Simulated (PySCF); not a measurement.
# r2SCAN/STO-3G run of HNC (hydrogen isocyanide)

Aim: the energy change on altering one bond length of HNC (hydrogen isocyanide) at r2SCAN/STO-3G, from 2 runs. 

Program for the calculation: PySCF 2.14.0.

18 further runs of the same task are left out: 7 that didn't finish, 11 set aside as unsound or not needed.

## 1. The molecule

HNC has 3 atoms, charge 0, and is taken as a singlet. SMILES: `[C-]#[NH+]`. The shape is that of a GFN2-xTB optimisation.

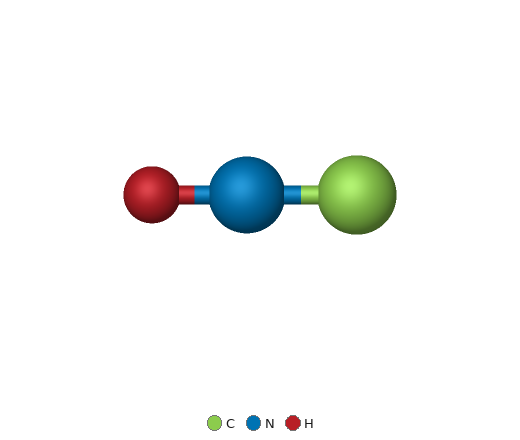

Viewed from a chosen angle; carbon green, nitrogen blue, hydrogen red.

## 2. A single-point energy at r2SCAN/STO-3G

Contents of calc.py:

```python
from pyscf import gto, dft

molecule = gto.Mole()
molecule.atom = 'C -0.621730 0.881050 -0.240870; N 0.030280 -0.042450 0.011770; H 0.591450 -0.838600 0.229100'
molecule.max_memory = 1860
molecule.basis = 'sto-3g'
molecule.charge = 0
molecule.verbose = 3
molecule.spin = 0
molecule.build()

mf = dft.RKS(molecule, xc='r2scan')
mf.conv_tol = 1e-10
mf.grids.level = 5
mf.kernel()
if not mf.converged:
    mf = mf.newton().run(mf.mo_coeff, mf.mo_occ)

e_tot = mf.e_tot
print('E = %.10f Eh' % e_tot)
```

Started as:

```console
$ OMP_NUM_THREADS=1 python calc.py
```

The log of the run:

```text
converged SCF energy = -92.1216487534627
E = -92.1216487535 Eh
```

Wall time 1.8 s (1 thread of Arm Neoverse V1, shared host); peak memory 0.16 GiB.

## 3. The distorted shape at the same level

Contents of input.py:

```python
from pyscf import gto, dft

mol = gto.M(
    atom='C -1.143312 1.619813 -0.442972; N 0.030280 -0.042450 0.011770; H 0.591450 -0.838600 0.229100',
    basis='sto-3g',
    charge=0,
    verbose=4,
    max_memory=1860,
)

myscf = dft.RKS(mol)
myscf.xc = 'r2scan'
myscf.conv_tol = 1e-10
myscf.grids.level = 5
myscf.kernel()
if not myscf.converged:
    myscf = myscf.newton().run(myscf.mo_coeff, myscf.mo_occ)

etot = myscf.e_tot
print('E(%s) = %.9f' % ('R2SCAN', etot))
```

Started as:

```console
$ OMP_NUM_THREADS=1 python input.py
```

The log of the run:

```text
PySCF version 2.14.0

[INPUT] num. atoms = 3
[INPUT] num. electrons = 14
[INPUT] charge = 0
[INPUT] spin (= nelec alpha-beta = 2S) = 0
[INPUT] symmetry False subgroup None
[INPUT] Mole.unit = angstrom
[INPUT] Symbol           X                Y                Z      unit          X                Y                Z       unit  Magmom
[INPUT]  1 C     -1.143312000000   1.619813000000  -0.442972000000 AA   -2.160546554929   3.061002943010  -0.837095760851 Bohr   0.0
[INPUT]  2 N      0.030280000000  -0.042450000000   0.011770000000 AA    0.057220907052  -0.080218873988   0.022242076486 Bohr   0.0
[INPUT]  3 H      0.591450000000  -0.838600000000   0.229100000000 AA    1.117678516374  -1.584724328060   0.432936255138 Bohr   0.0

nuclear repulsion = 15.4012183204676
number of shells = 7
number of NR pGTOs = 33
number of NR cGTOs = 11
basis = sto-3g
ecp = {}

[... 74 lines left out ...]
SCF not converged.
SCF energy = -91.7621107042319
[... 18 lines left out ...]
    J. W. Furness, A. D. Kaplan, J. Ning, J. P. Perdew, and J. Sun.,  J. Phys. Chem. Lett. 11, 8208-8215 (2020)
    J. W. Furness, A. D. Kaplan, J. Ning, J. P. Perdew, and J. Sun.,  J. Phys. Chem. Lett. 11, 9248-9248 (2020)
    J. W. Furness, A. D. Kaplan, J. Ning, J. P. Perdew, and J. Sun.,  J. Phys. Chem. Lett. 11, 8208-8215 (2020)
    J. W. Furness, A. D. Kaplan, J. Ning, J. P. Perdew, and J. Sun.,  J. Phys. Chem. Lett. 11, 9248-9248 (2020)
radial grids:
    Treutler-Ahlrichs [JCP 102, 346 (1995); DOI:10.1063/1.469408] (M4) radial grids

becke partition: Becke, JCP 88, 2547 (1988); DOI:10.1063/1.454033
pruning grids: <function nwchem_prune>
grids dens level: 5
symmetrized grids: False
atomic radii adjust function: <function treutler_atomic_radii_adjust>
small_rho_cutoff = 0
******** <class 'pyscf.dft.rks.RKS'> Newton solver flags ********
SCF tol = 1e-10
conv_tol_grad = None
max. SCF cycles = 50
direct_scf = True
direct_scf_tol = 1e-13
max_cycle_inner = 12
max_stepsize = 0.05
ah_start_tol = 1e+09
ah_level_shift = 0
ah_conv_tol = 1e-12
ah_lindep = 1e-14
ah_start_cycle = 1
ah_max_cycle = 40
ah_grad_trust_region = 2.5
kf_interval = 4
kf_trust_region = 5
canonicalization = True
Set conv_tol_grad to 1e-05
  HOMO = -0.0909710830196895  LUMO = -0.0364516400335871  gap/eV = 1.48355
Initial guess E= -91.7621107042319  |g|= 6.46792e-05
macro= 0  E= -91.76211070531  delta_E= -1.07802e-09  |g|= 6.46792e-05  1 KF 3 JK
macro= 1  E= -91.7621107053099  delta_E= 7.10543e-14  |g|= 8.72125e-07  1 KF 2 JK
Canonicalize SCF orbitals
macro X = 2  E=-91.7621107053099  |g|= 8.72125e-07  total 3 KF 8 JK
converged SCF energy = -91.7621107053099
E(R2SCAN) = -91.762110705
```

It took 3.9 s on 1 thread of Arm Neoverse V1, shared host; peak memory 0.2 GiB.

## 4. Summary of results

At r2SCAN/STO-3G:

```
                                                         quantity         value
                                        first shape: total energy  -92.12165 Eh
                                       first shape: dipole moment        2.69 D
                                         first shape: HOMO energy      -5.07 eV
                                         first shape: LUMO energy       3.18 eV
                                       first shape: HOMO–LUMO gap       8.25 eV
                                    distorted shape: total energy  -91.76211 Eh
                                   distorted shape: dipole moment        0.36 D
                                     distorted shape: HOMO energy      -2.48 eV
                                     distorted shape: LUMO energy      -0.99 eV
                                   distorted shape: HOMO–LUMO gap       1.48 eV
energy change with the C1–N2 bond stretched from 1.158 to 2.085 Å      9.784 eV
```

In words: With the C1–N2 bond stretched from 1.158 to 2.085 Å the energy rises by 9.78 eV (944 kJ/mol). The first shape isn't relaxed at this level, so the change isn't measured from a minimum. A restricted reference can't describe the breaking bond well at this length. The minimal basis adds a large error of its own. Mulliken charges (first shape) run from -0.34 on N2 to +0.28 on H3; they depend strongly on the basis. Mulliken charges (distorted shape) run from -0.31 on N2 to +0.18 on H3; they depend strongly on the basis.
